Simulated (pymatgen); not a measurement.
# Ti₄Ni₄Si₇ with part of its Ti replaced by Zr

Ti₄Ni₄Si₇ (space group I4/mmm, No. 139), with a = 12.501 Å and c = 4.915 Å (computed by DFT). Kinematic patterns for neutrons of 2.0775 Å, with 40 % of the Ti atoms replaced at random by Zr. Each pattern is scaled to its strongest line.

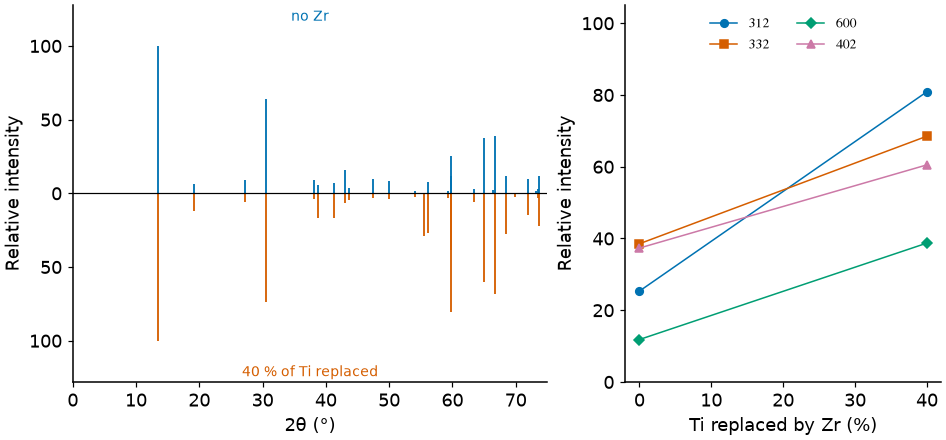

(312) at 59.70° changes most, from 25 % of the strongest line to 81 %. The cell was kept fixed, so the lines stay where they are; in a real solid solution the lattice constants would change too and shift them. The run says nothing on whether this crystal structure is the stable one.

Wall times of the underlying runs (pymatgen, neutron powder pattern, Ti4Si7Ni4): 2 runs, 2.3 to 2.5 s each, on 1 thread of Intel Xeon 6975P-C (Granite Rapids), shared host.
